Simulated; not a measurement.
**Run report: BN, geometry relaxation (part 1 of 2)**

The run: geometry relaxation of BN (P6₃mc, 4 atoms in the cell). Method and program: DFT PBEsol, scalar-relativistic, plane waves, PAW, no spin polarisation.

The structure derives from a Materials Project entry. It belongs to a series of runs on one base structure; here: relaxed at 35 GPa.

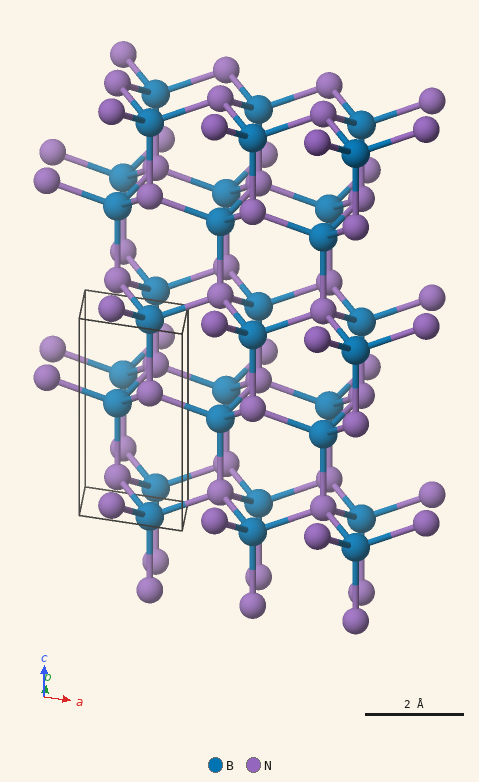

The starting structure (ball-and-stick view of the cell of the calculation, repeated 3 × 2 × 2, seen at an oblique angle; bonded neighbours outside the cell are drawn too). Near neighbours in the crystal (not all of them lie inside the picture): B has 4 N at 1.54 to 1.55 Å; N has 4 B at 1.54 to 1.55 Å.

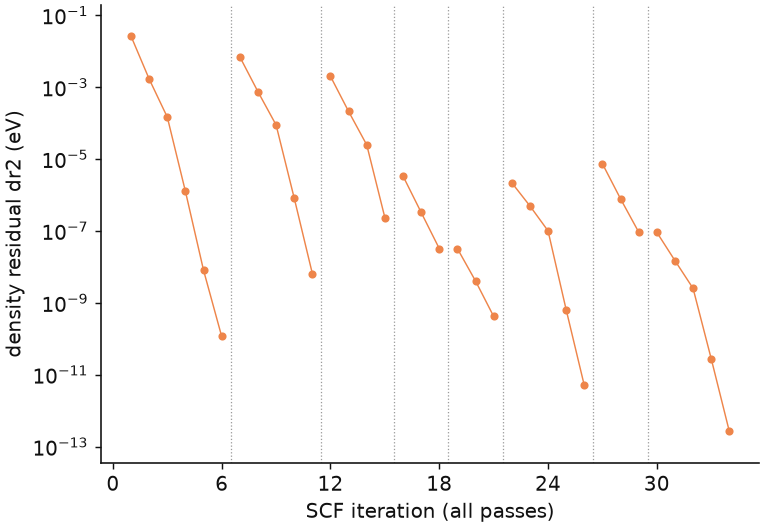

Convergence of the self-consistent field: density residual dr2 against the SCF iteration. The dotted lines part the SCF passes of the relaxation: geometry steps, rejected trials and re-solves on a re-selected basis. The 8 passes take 3 to 6 iterations each, 34 in all.

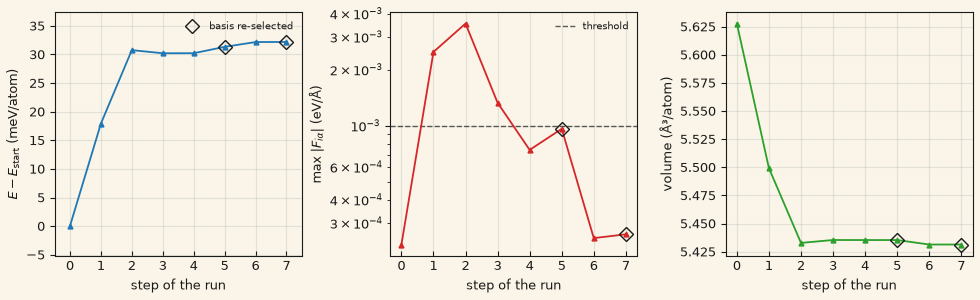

Progress of the relaxation, step by step (the first geometry is step 0 here and step 1 in the log).

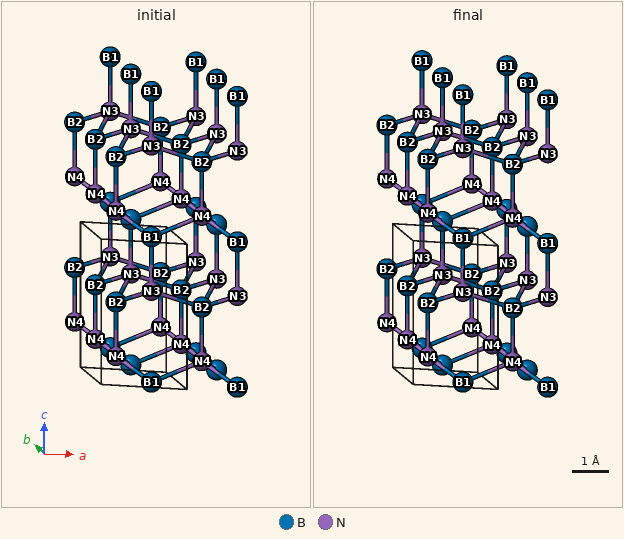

Before (left) and after (right) the relaxation, at one scale (ball-and-stick view of the cell of the calculation, repeated 2 × 3 × 2, seen slightly off an axis). After 5 geometry steps the energy has risen by 32.2 meV per atom. With the target pressure of 35 GPa, the enthalpy E + pV changes by −10.7 meV per atom. The largest force component goes from 0.00023 to 0.00026 eV/Å. Pressure: 17.99 GPa at the start and 34.99 GPa at the end. The basis was re-selected once at an unchanged geometry, which shifts the energy a little without any move. No atom moves by more than 0.005 Å relative to the cell. The volume changes by −3.5 %, with a = b 2.504 → 2.475 Å (−1.2 %), c 4.144 → 4.096 Å (−1.2 %). Distances before and after: B1–N3 1.551 → 1.532 Å, B1–N4 1.537 → 1.519 Å. The space group stays P6_3mc (No. 186). The energy change given includes the shifts at the re-selections in mid-walk, which come without any move. A last SCF at the same geometry on a re-selected plane-wave basis shifts the energy by +0.0 meV per atom. (Atoms are counted from 1 in the order of the input.)

The input and output of the run follow.

### The input
```yaml
crystal:
  lattice:
    - [2.5044166007, 0.0, 0.0]
    - [-1.2522083004, 2.1688883979, 0.0]
    - [0.0, 0.0, 4.1442624951]
  atoms:
    - { symbol: B, position: [0.6666666667, 0.3333333333, 0.9995684048] }
    - { symbol: B, position: [0.3333333333, 0.6666666667, 0.4995684048] }
    - { symbol: "N", position: [0.6666666667, 0.3333333333, 0.6254315952] }
    - { symbol: "N", position: [0.3333333333, 0.6666666667, 0.1254315952] }
basis:
  ecutwfc: 420
kpoints:
  mp_grid: { grid: [12, 12, 6] }
hamiltonian:
  xc: pbesol
scf:
  occupations: { method: fixed }
output:
  forces: true
  stress: true
  eigenvalues: true
relax:
  adjacent_minimum: "off"
  f_tol: 0.001
  max_steps: 60
  cell: { stress_tol: 0.02, p_target: 35.0 }
```

Launch command:
```bash
dft run input.yaml --threads 1 --pin off --max-ram 3072MiB --backend cpu --events-out ev --progress --plain --runs-dir out
```

### Log
```
Engine: dft, aarch64-unknown-linux-gnu
Pseudopotentials: kind: paw
Pseudopotential: B, paw, valence charge 3, recommended cutoff 420 eV (normal), B.paw
Pseudopotential: N, paw, valence charge 5, recommended cutoff 420 eV (normal), N.paw
Functional definition: PBEsol
  exchange = pbesol_x
  correlation = pbesol_c
Crystal: 4 atoms, lattice volume = 22.511 Å³
Basis set: ecut = 420 eV, 427 PW (Γ), exchange–correlation on 36×36×60 points (8 copies of the dense FFT grid, shifted against one another)
Bands: 12, of which v1, the nominal top of the filled ones, is band 8 counted from 1 (7 counted from 0)
Symmetry: 12 space group operations
Space group: P63mc (ITA 186), of the structure as read, at distance tolerance 2.8e-5 Å
k-points: 76 of 864 (time reversal used)
Non-local potential: B, projectors of the file, l = 0: 2, l = 1: 2, l = 2: 1
Non-local potential: N, projectors of the file, l = 0: 2, l = 1: 2, l = 2: 1
PAW form: soft (Blöchl's): semilocal exchange-correlation on the pseudo side does not see the compensation charge
PAW frozen core: B, regenerated for the run's functional, and the local potential with it (the file was generated under x = pbe(κ = 0.804, μ = 0.2195149727645171), c = pbe(β = 0.06672455060314922))
PAW frozen core: N, regenerated for the run's functional, and the local potential with it (the file was generated under x = pbe(κ = 0.804, μ = 0.2195149727645171), c = pbe(β = 0.06672455060314922))
PAW one-centre angular grid: B, 110 points (default); XC on 64 Gauss nodes
PAW one-centre angular grid: N, 110 points (default); XC on 64 Gauss nodes
Initial density: superposition of atomic densities (neutral atoms: chi_scale 0, normalization atom), corrected by the library's trained network
Initial wavefunctions: pseudopotential atomic-orbital guess
Functional: x = pbesol(κ = 0.804, μ = 0.12345679012345678), c = pbesol(β = 0.046)
SCF iter   1: F=—  HF=-1067.560213 eV  |F-HF|=—  |Δ(HF+E_count)|=         —  Δρ=1.26e-2  dr2=2.63e-2  ethr=1.77e-3  ⟨swp⟩=4.5  Hψ=4326  notcnv=0  defer=131
preconditioner: auto → none  [insulator: Δε(μ)=4.745 eV  Ē_g=18.067 eV  n_scr=2 (ndim 8)  ℏωp=31.3 eV  f_vac=0.000  ε∞_Penn≈4.0]
SCF iter   2: F=—  HF=-1067.551820 eV  |F-HF|=—  |Δ(HF+E_count)|=   8.39e-3  Δρ=3.28e-3  dr2=1.69e-3  ethr=1.64e-4  ⟨swp⟩=2.8  Hψ=2206  notcnv=0  defer=148
SCF iter   3: F=—  HF=-1067.551353 eV  |F-HF|=—  |Δ(HF+E_count)|=   4.67e-4  Δρ=1.07e-3  dr2=1.47e-4  ethr=1.05e-5  ⟨swp⟩=2.1  Hψ=1540  notcnv=0  defer=149
SCF iter   4: F=—  HF=-1067.551340 eV  |F-HF|=—  |Δ(HF+E_count)|=   1.33e-5  Δρ=1.41e-4  dr2=1.26e-6  ethr=9.20e-7  ⟨swp⟩=2.5  Hψ=1538  notcnv=0  defer=142
SCF iter   5: F=—  HF=-1067.551344 eV  |F-HF|=—  |Δ(HF+E_count)|=   3.79e-6  Δρ=8.84e-6  dr2=8.02e-9  ethr=7.90e-9  ⟨swp⟩=2.7  Hψ=1517  notcnv=0
SCF iter   6: F=-1067.551344 eV  HF=-1067.551344 eV  |F-HF|=5.37e-11  |Δ(HF+E_count)|=   5.38e-9  Δρ=1.09e-6  dr2=1.16e-10  ethr=5.01e-11  ⟨swp⟩=3.4  Hψ=4193  notcnv=0
SCF 1 converged in 6 iterations: F = -1067.551344 eV  dr2 = 1.16e-10
  greatest PAW one-centre occupation: 0.790 electrons in one spin orbital (limit 2), on the N atom at site 2 (counted from 0), in its partial waves of l = 0
relax step   1: F+E_penalty+E_count = -1067.55134355 eV  Δ(F+E_penalty+E_count) = +0.000e0 eV  max|allowed force component| = 2.296e-4 eV/Å  Δτ_max = 0.0000 Å  P = +17.987 GPa  Ω = 22.511 Å³  (6 SCF iters, dr2 threshold 1.00e-7 eV, accepted)
Crystal: 4 atoms, lattice volume = 21.997 Å³
Basis set: ecut = 420 eV, 403 PW (Γ), exchange–correlation on 36×36×60 points (8 copies of the dense FFT grid, shifted against one another)
Initial density: handed on by an earlier stage of this run
Initial wavefunctions: those handed on with the density
iter 1 solved again at ethr=4.52e-5 eV; its pass at ethr=3.10e-3 eV (dr2=7.23e-3 eV) is discarded
SCF iter   1: F=—  HF=-1067.482147 eV  |F-HF|=—  |Δ(HF+E_count)|=         —  Δρ=6.18e-3  dr2=7.02e-3  ethr=4.52e-5  ⟨swp⟩=1.0  Hψ=5131  notcnv=0  defer=131
preconditioner: auto → none  [insulator: Δε(μ)=4.868 eV  Ē_g=18.404 eV  n_scr=2 (ndim 8)  ℏωp=31.7 eV  f_vac=0.000  ε∞_Penn≈4.0]
SCF iter   2: F=—  HF=-1067.479942 eV  |F-HF|=—  |Δ(HF+E_count)|=   2.21e-3  Δρ=2.16e-3  dr2=7.50e-4  ethr=4.39e-5  ⟨swp⟩=2.0  Hψ=1538  notcnv=0  defer=150
SCF iter   3: F=—  HF=-1067.479747 eV  |F-HF|=—  |Δ(HF+E_count)|=   1.95e-4  Δρ=6.92e-4  dr2=8.93e-5  ethr=4.69e-6  ⟨swp⟩=2.7  Hψ=1589  notcnv=0  defer=150
SCF iter   4: F=—  HF=-1067.479733 eV  |F-HF|=—  |Δ(HF+E_count)|=   1.40e-5  Δρ=1.05e-4  dr2=8.22e-7  ethr=5.58e-7  ⟨swp⟩=2.4  Hψ=1555  notcnv=0  defer=5
SCF iter   5: F=-1067.479733 eV  HF=-1067.479733 eV  |F-HF|=3.76e-9  |Δ(HF+E_count)|=   3.71e-7  Δρ=6.47e-6  dr2=6.52e-9  ethr=2.50e-9  ⟨swp⟩=6.1  Hψ=5086  notcnv=0
SCF 2 converged in 5 iterations: F = -1067.479733 eV  dr2 = 6.52e-9
  greatest PAW one-centre occupation: 0.792 electrons in one spin orbital (limit 2), on the N atom at site 3 (counted from 0), in its partial waves of l = 0
relax step   2: F+E_penalty+E_count = -1067.47973334 eV  Δ(F+E_penalty+E_count) = +7.161e-2 eV  max|allowed force component| = 2.489e-3 eV/Å  Δτ_max = 0.0003 Å  P = +29.064 GPa  Ω = 21.997 Å³  energy of the carried Pulay correction = +3.565e-3 eV  (5 SCF iters, dr2 threshold 4.00e-7 eV, accepted)
Crystal: 4 atoms, lattice volume = 21.731 Å³
Basis set: ecut = 420 eV, 391 PW (Γ), exchange–correlation on 36×36×60 points (8 copies of the dense FFT grid, shifted against one another)
iter 1 solved again at ethr=1.31e-5 eV; its pass at ethr=3.10e-3 eV (dr2=2.09e-3 eV) is discarded
SCF iter   1: F=—  HF=-1067.429006 eV  |F-HF|=—  |Δ(HF+E_count)|=         —  Δρ=3.34e-3  dr2=2.01e-3  ethr=1.31e-5  ⟨swp⟩=1.3  Hψ=5023  notcnv=0  defer=145
preconditioner: auto → none  [insulator: Δε(μ)=4.811 eV  Ē_g=18.537 eV  n_scr=2 (ndim 8)  ℏωp=31.9 eV  f_vac=0.000  ε∞_Penn≈4.0]
SCF iter   2: F=—  HF=-1067.428375 eV  |F-HF|=—  |Δ(HF+E_count)|=   6.31e-4  Δρ=1.16e-3  dr2=2.12e-4  ethr=1.26e-5  ⟨swp⟩=2.0  Hψ=1538  notcnv=0  defer=150
SCF iter   3: F=—  HF=-1067.428321 eV  |F-HF|=—  |Δ(HF+E_count)|=   5.43e-5  Δρ=3.68e-4  dr2=2.49e-5  ethr=1.32e-6  ⟨swp⟩=2.9  Hψ=1570  notcnv=0  defer=43
SCF iter   4: F=-1067.428316 eV  HF=-1067.428316 eV  |F-HF|=9.01e-8  |Δ(HF+E_count)|=   4.44e-6  Δρ=5.72e-5  dr2=2.36e-7  ethr=2.50e-9  ⟨swp⟩=5.2  Hψ=5841  notcnv=0
SCF 3 converged in 4 iterations: F = -1067.428316 eV  dr2 = 2.36e-7
  greatest PAW one-centre occupation: 0.794 electrons in one spin orbital (limit 2), on the N atom at site 3 (counted from 0), in its partial waves of l = 0
relax step   3: F+E_penalty+E_count = -1067.42831616 eV  Δ(F+E_penalty+E_count) = +5.142e-2 eV  max|allowed force component| = 3.535e-3 eV/Å  Δτ_max = 0.0001 Å  P = +35.245 GPa  Ω = 21.731 Å³  energy of the carried Pulay correction = +5.442e-3 eV  (4 SCF iters, dr2 threshold 4.00e-7 eV, accepted)
Crystal: 4 atoms, lattice volume = 21.741 Å³
iter 1 solved again at ethr=2.20e-8 eV; its pass at ethr=3.10e-3 eV (dr2=3.52e-6 eV) is discarded
SCF iter   1: F=—  HF=-1067.430505 eV  |F-HF|=—  |Δ(HF+E_count)|=         —  Δρ=1.54e-4  dr2=3.39e-6  ethr=2.20e-8  ⟨swp⟩=1.0  Hψ=4864  notcnv=0
preconditioner: auto → none  [insulator: Δε(μ)=4.776 eV  Ē_g=18.521 eV  n_scr=2 (ndim 8)  ℏωp=31.9 eV  f_vac=0.000  ε∞_Penn≈4.0]
SCF iter   2: F=—  HF=-1067.430504 eV  |F-HF|=—  |Δ(HF+E_count)|=   1.06e-6  Δρ=4.69e-5  dr2=3.30e-7  ethr=2.12e-8  ⟨swp⟩=2.2  Hψ=1471  notcnv=0
SCF iter   3: F=-1067.430504 eV  HF=-1067.430504 eV  |F-HF|=1.96e-8  |Δ(HF+E_count)|=   1.27e-7  Δρ=1.57e-5  dr2=3.25e-8  ethr=1.29e-9  ⟨swp⟩=5.4  Hψ=4498  notcnv=0
SCF 4 converged in 3 iterations: F = -1067.430504 eV  dr2 = 3.25e-8
relax step   4: F+E_penalty+E_count = -1067.43050351 eV  Δ(F+E_penalty+E_count) = -2.187e-3 eV  max|allowed force component| = 1.327e-3 eV/Å  Δτ_max = 0.0000 Å  P = +34.995 GPa  Ω = 21.741 Å³  energy of the carried Pulay correction = +5.369e-3 eV  (3 SCF iters, dr2 threshold 2.07e-7 eV, accepted)
iter 1 solved again at ethr=1.96e-10 eV; its pass at ethr=3.10e-3 eV (dr2=3.13e-8 eV) is discarded
SCF iter   1: F=—  HF=-1067.430474 eV  |F-HF|=—  |Δ(HF+E_count)|=         —  Δρ=1.60e-5  dr2=3.24e-8  ethr=1.96e-10  ⟨swp⟩=2.5  Hψ=5288  notcnv=0
preconditioner: auto → none  [insulator: Δε(μ)=4.778 eV  Ē_g=18.521 eV  n_scr=2 (ndim 8)  ℏωp=31.9 eV  f_vac=0.000  ε∞_Penn≈4.0]
SCF iter   2: F=—  HF=-1067.430475 eV  |F-HF|=—  |Δ(HF+E_count)|=   1.76e-7  Δρ=5.94e-6  dr2=4.07e-9  ethr=1.96e-10  ⟨swp⟩=2.7  Hψ=1563  notcnv=0
SCF iter   3: F=-1067.430475 eV  HF=-1067.430475 eV  |F-HF|=2.78e-10  |Δ(HF+E_count)|=   1.28e-9  Δρ=1.79e-6  dr2=4.21e-10  ethr=1.24e-11  ⟨swp⟩=4.1  Hψ=3123  notcnv=0
SCF 5 converged in 3 iterations: F = -1067.430475 eV  dr2 = 4.21e-10
```

Time and hardware: a run of the PBEsol cell relaxation behind this (4 atoms in its input) took 17 s (wall time) on one thread of Arm Neoverse V2, with a peak memory of 0.3 GiB. The host was shared, so the time is rough. The program was a development build.
